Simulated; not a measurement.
# Cu: energy landscapes, part 2 of 2

This session takes Cu and sets out to compute the harmonic modes and trace the energy along mode 1.

DFT PBEsol, scalar-relativistic, plane waves, PAW. The steps go on from the part before.

## 13. The same system, input altered

input.yaml reads:

```yaml
crystal:
  lattice:
    - [-1.4450917219, 1.4450917219, 1.3600072129]
    - [1.4450917219, -1.4450917219, 1.3600072129]
    - [2.8901834438, 2.8901834438, 0.0]
  atoms:
    - { symbol: Cu, position: [0.0856303339, -0.0856303339, 0.0] }
    - { symbol: Cu, position: [0.4143696661, 0.5856303339, 0.5] }
basis:
  ecutwfc: 420
  ecutrho_ratio: 2
kpoints:
  mp_grid: { grid: [26, 26, 14] }
hamiltonian:
  xc: pbesol
scf:
  occupations: { method: gaussian, width: 0.15 }
  max_iter: 100
output:
  forces: true
  eigenvalues: true
  stress: true
```

The run is started by

```
> dft run input.yaml --threads 2 --pin off --max-ram 5120MiB --backend cpu --events-out ev --progress --plain --runs-dir out
```

The program printed, cut to the lines that bear on the results:

```text
Warning: basis.ecutrho_ratio = 2 (ecutrho = 840 eV) is below the records' recommended 1680 eV
settings of this run that can trade accuracy for cost: basis.ecutrho_ratio < 4. Do not mix this run's numbers with those of runs without the same settings; the input reference describes each key
Warning: RAYON_NUM_THREADS=2 ignored (pool sized by the plan → 2); use --threads N
[...]
Pseudopotentials: kind: paw
Pseudopotential: Cu, paw, valence charge 19, recommended cutoff 420 eV (normal), Cu.paw
Functional definition: PBEsol
[...]
Crystal: 2 atoms, lattice volume = 22.721 Å³
Basis set: ecut = 420 eV, 451 PW (Γ), exchange–correlation on 32×32×48 points (8 copies of the dense FFT grid, shifted against one another)
Bands: 23, of which v1, the nominal top of the filled ones, is band 19 counted from 1 (18 counted from 0)
Symmetry: 8 space group operations
Space group: Cmcm (ITA 63), of the structure as read, at distance tolerance 2.8e-5 Å
k-points: 1464 of 9464
[...]
SCF iter   6: F=-13177.485579 eV  HF=-13177.485579 eV  |F-HF|=2.73e-11  |Δ(HF+E_count)|=   5.96e-9  Δρ=4.55e-7  dr2=3.82e-11  ethr=1.16e-11  ⟨swp⟩=2.4  Hψ=121321  notcnv=0
[...]
SCF converged after 6 iterations
Free energy (F): -13177.485579 eV
[...]
E sigma→0 (E₀):  -13177.482285 eV
Entropy (-TS):   -0.006589 eV (-3.295 meV/atom)
Fermi energy:    17.423118 eV
[...]
--- Forces (eV/Å), atoms counted from 1 ---
  atom   1  Cu     0.22854240    -0.22854240     0.00000000
  atom   2  Cu    -0.22854240     0.22854240     0.00000000
[...]
--- Stress (GPa, compression-positive) ---
        6.287239      -2.417583       0.000000
       -2.417583       6.287239       0.000000
        0.000000       0.000000      -4.259939
  P = ⅓ Tr σ = 2.7715 GPa (27.715 kbar)
--- Band table (eV; the first three rows and the last of 1464) ---
[... band rows left out ...]
[...]
settings of this run that can trade accuracy for cost: basis.ecutrho_ratio < 4. Do not mix this run's numbers with those of runs without the same settings; the input reference describes each key
```

Wall time 55 s (2 threads of Intel Xeon at 2.50GHz (Skylake/Cascade Lake), shared host); peak memory 0.99 GiB.

## 14. A look at that input

The program finished normally, with warnings (cutoff below recommended). Its log warns: «basis.ecutrho_ratio = 2 (ecutrho = 840 eV) is below the records' recommended 1680 eV»

In the input, basis.ecutrho_ratio is 2. The grid or cutoff for the density and potential is too coarse for the wavefunction basis: a density holds Fourier components up to twice the waves' wavevector.

The way back: delete basis.ecutrho_ratio (the default then holds).

| run | ending | energy change | pressure (GPa) | gap (eV) | force (eV/Å) | cycles | time |
| --- | --- | --- | --- | --- | --- | --- | --- |
| step 12 | converged | 0 | 1.2 | 0.00 | 0.31 | 6 | 35 s |
| altered | converged | -17.1 meV/atom | 2.8 | 0.00 | 0.32 | 6 | 55 s |

Changing the numerical grids moves the energy by -17.1 meV/atom, and the pressure goes from 1.2 to 2.8 GPa. The log warns that the cutoff is under what these potentials recommend, so the shift holds truncation error. Cost: 55 s against 35 s.

## 15. At x = 0.250 Å

input.yaml reads:

```yaml
crystal:
  lattice:
    - [-1.4450917219, 1.4450917219, 1.3600072129]
    - [1.4450917219, -1.4450917219, 1.3600072129]
    - [2.8901834438, 2.8901834438, 0.0]
  atoms:
    - { symbol: Cu, position: [0.0611645242, -0.0611645242, 0.0] }
    - { symbol: Cu, position: [0.4388354758, 0.5611645242, 0.5] }
basis:
  ecutwfc: 420
kpoints:
  mp_grid: { grid: [26, 26, 14] }
hamiltonian:
  xc: pbesol
scf:
  occupations: { method: gaussian, width: 0.15 }
output:
  forces: true
  stress: true
  eigenvalues: true
```

The run is started by

```
> dft run input.yaml --threads 2 --pin off --max-ram 5120MiB --backend cpu --events-out ev --progress --plain --runs-dir out
```

The program printed, cut to the lines that bear on the results:

```text
[...]
SCF converged after 6 iterations
Free energy (F): -13177.484425 eV
[...]
E sigma→0 (E₀):  -13177.480594 eV
Entropy (-TS):   -0.007663 eV (-3.831 meV/atom)
Fermi energy:    17.424390 eV
[...]
--- Forces (eV/Å), atoms counted from 1 ---
  atom   1  Cu     0.03331034    -0.03331034     0.00000000
  atom   2  Cu    -0.03331034     0.03331034     0.00000000
[...]
--- Stress (GPa, compression-positive) ---
        2.004444      -2.296624       0.000000
       -2.296624       2.004444       0.000000
       -0.000000       0.000000      -3.272092
  P = ⅓ Tr σ = 0.2456 GPa (2.456 kbar)
--- Band table (eV; the first three rows and the last of 1464) ---
  k-point 0: bands = ["-94.9151", "-94.8982", "-52.4894", "-52.3903", "-52.3840", "-52.3719", "-52.3636", "-52.3618", "7.6889", "12.1121", "13.7612", "14.2079", "14.2908", "14.6100", "14.9558", "15.0717", "15.1058", "15.6393", "15.8331", "16.3544", "21.5359", "36.8117", "37.1006"]
[...]
```

Wall time 34 s (2 threads of Intel Xeon at 2.50GHz (Skylake/Cascade Lake), shared host); peak memory 0.87 GiB.

## 16. At x = 0.150 Å

input.yaml: that of step 15 with these lines changed.

```diff
@@ -6,4 +6,4 @@
   atoms:
-    - { symbol: Cu, position: [0.0611645242, -0.0611645242, 0.0] }
-    - { symbol: Cu, position: [0.4388354758, 0.5611645242, 0.5] }
+    - { symbol: Cu, position: [0.0366987145, -0.0366987145, 0.0] }
+    - { symbol: Cu, position: [0.4633012855, 0.5366987145, 0.5] }
 basis:
```

The run is started by

```
> dft run input.yaml --threads 2 --pin off --max-ram 5120MiB --backend cpu --events-out ev --progress --plain --runs-dir out
```

The program printed, cut to the lines that bear on the results:

```text
Warning: RAYON_NUM_THREADS=2 ignored (pool sized by the plan → 2); use --threads N
[...]
[... 3 set-up lines as earlier in the session ...]
[...]
Crystal: 2 atoms, lattice volume = 22.721 Å³
Basis set: ecut = 420 eV, 451 PW (Γ), exchange–correlation on 36×36×60 points (8 copies of the dense FFT grid, shifted against one another)
Bands: 23, of which v1, the nominal top of the filled ones, is band 19 counted from 1 (18 counted from 0)
[... 2 set-up lines as earlier in the session ...]
k-points: 1464 of 9464
[...]
SCF iter   1: F=—  HF=-13177.495282 eV  |F-HF|=—  |Δ(HF+E_count)|=         —  Δρ=2.17e-2  dr2=5.55e-2  ethr=1.77e-3  ⟨swp⟩=5.0  Hψ=123904  notcnv=0
[...]
SCF iter   6: F=-13177.482655 eV  HF=-13177.482655 eV  |F-HF|=7.28e-12  |Δ(HF+E_count)|=   8.18e-9  Δρ=2.28e-7  dr2=4.84e-12  ethr=1.37e-11  ⟨swp⟩=2.6  Hψ=110574  notcnv=0
[...]
SCF converged after 6 iterations
Free energy (F): -13177.482655 eV
[...]
E sigma→0 (E₀):  -13177.478682 eV
Entropy (-TS):   -0.007946 eV (-3.973 meV/atom)
Fermi energy:    17.425478 eV
[...]
--- Forces (eV/Å), atoms counted from 1 ---
  atom   1  Cu    -0.03106449     0.03106449     0.00000000
  atom   2  Cu     0.03106449    -0.03106449     0.00000000
[...]
--- Stress (GPa, compression-positive) ---
        0.643729      -1.138285       0.000000
       -1.138285       0.643729      -0.000000
        0.000000       0.000000      -1.362368
  P = ⅓ Tr σ = -0.0250 GPa (-0.250 kbar)
--- Band table (eV; the first three rows and the last of 1464) ---
  k-point 0: bands = ["-94.9168", "-94.8995", "-52.4917", "-52.4057", "-52.3708", "-52.3689", "-52.3686", "-52.3642", "7.6904", "12.1152", "13.7111", "14.1704", "14.2788", "14.4336", "15.0254", "15.1210", "15.3051", "15.4825", "15.9870", "16.3563", "21.5378", "36.4816", "36.7802"]
[...]
```

Wall time 40 s (2 threads of Intel Xeon at 2.50GHz (Skylake/Cascade Lake), shared host); peak memory 0.87 GiB.

## 17. x = 0.050 Å

input.yaml: that of step 16 with these lines changed.

```diff
@@ -6,4 +6,4 @@
   atoms:
-    - { symbol: Cu, position: [0.0366987145, -0.0366987145, 0.0] }
-    - { symbol: Cu, position: [0.4633012855, 0.5366987145, 0.5] }
+    - { symbol: Cu, position: [0.0122329048, -0.0122329048, 0.0] }
+    - { symbol: Cu, position: [0.4877670952, 0.5122329048, 0.5] }
 basis:
```

The run is started by

```
> dft run input.yaml --threads 2 --pin off --max-ram 5120MiB --backend cpu --events-out ev --progress --plain --runs-dir out
```

The program printed, cut to the lines that bear on the results:

```text
[...]
SCF converged after 6 iterations
Free energy (F): -13177.473898 eV
[...]
E sigma→0 (E₀):  -13177.470040 eV
Entropy (-TS):   -0.007716 eV (-3.858 meV/atom)
Fermi energy:    17.433188 eV
[...]
--- Forces (eV/Å), atoms counted from 1 ---
  atom   1  Cu    -0.02090371     0.02090371     0.00000000
  atom   2  Cu     0.02090371    -0.02090371     0.00000000
[...]
--- Stress (GPa, compression-positive) ---
        0.054259      -0.068513      -0.000000
       -0.068513       0.054259       0.000000
        0.000000       0.000000      -0.141957
  P = ⅓ Tr σ = -0.0111 GPa (-0.111 kbar)
--- Band table (eV; the first three rows and the last of 1464) ---
  k-point 0: bands = ["-94.9185", "-94.9007", "-52.4964", "-52.4136", "-52.3722", "-52.3676", "-52.3655", "-52.3640", "7.6918", "12.1168", "13.6837", "14.0772", "14.3191", "14.3382", "15.0752", "15.1592", "15.3836", "15.4271", "16.0682", "16.3585", "21.5420", "36.3176", "36.6109"]
[...]
```

Wall time 36 s (2 threads of Intel Xeon at 2.50GHz (Skylake/Cascade Lake), shared host); peak memory 0.87 GiB.

## 18. Results of the scan

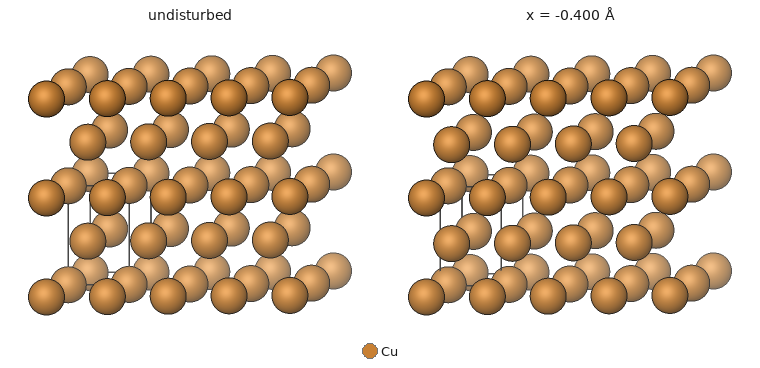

The undisturbed cell and the costliest point of the scan, at one scale, with neighbouring cells.

Collected from the runs (energy zero: the undisturbed cell):

| x (Å) | ΔE (meV/cell) | force along the mode (eV/Å) | pressure (GPa) |
| --- | --- | --- | --- |
| -0.400 | 62.0 | 1.025 | 2.2 |
| -0.200 | -13.4 | -0.027 | 0.1 |
| 0.000 | 0.0 | 0.000 | 0.0 |
| 0.050 | -1.5 | 0.059 | 0.0 |
| 0.100 | -5.5 | 0.095 | 0.0 |
| 0.150 | -10.3 | 0.088 | 0.0 |
| 0.250 | -12.1 | -0.094 | 0.2 |
| 0.300 | -2.2 | -0.315 | 0.6 |
| 0.350 | 21.0 | -0.629 | 1.2 |

Not run, since symmetry makes them alike: 0.400 repeats -0.400, -0.300 repeats 0.300, 0.200 repeats -0.200, -0.100 repeats 0.100. Energy, pressure and gap are the same there.

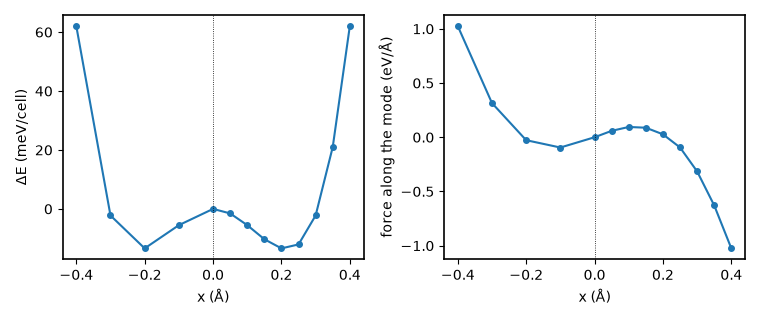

ΔE and force along the mode along the scan; points alike by symmetry are filled in.

## 19. What came out

What follows sums up all 2 parts.

| quantity | value |
| --- | --- |
| modes | 6 from 52i to 263 cm⁻¹ |
| harmonic wavenumber of the mode (freezing in a mode) | 52i cm⁻¹ |
| the same from the force at an amplitude of 0.050 Å (freezing in a mode) | 50i cm⁻¹ |
| lowest sampled point (freezing in a mode) | 13.4 meV/cell below the start, at x = -0.200 Å |
| step 7, run with ecutwfc 22.0 Ry (against step 6) | +305.2 meV/atom; the pressure goes from 0.6 to 3.7 GPa |
| step 9, run with spin_polarized 2.5 (against step 8) | refused |
| step 13, run with ecutrho_ratio 2 (against step 12) | converged, 6 SCF cycles; not a sound result |

What this shows: 1 mode is unstable at this geometry, the strongest at 52i cm⁻¹. Freezing in a mode: the force at the smallest amplitude gives 50i cm⁻¹ against 52i cm⁻¹ from the phonon run, so the curve is close to a parabola there. As the imaginary wavenumber says, the energy falls along the mode, by 13.4 meV/cell at x = -0.200 Å, the lowest sampled point, and is higher at the next one; the true minimum lies between sampled points and is somewhat deeper. Cell and other modes are frozen, so the relaxed gain would be larger.
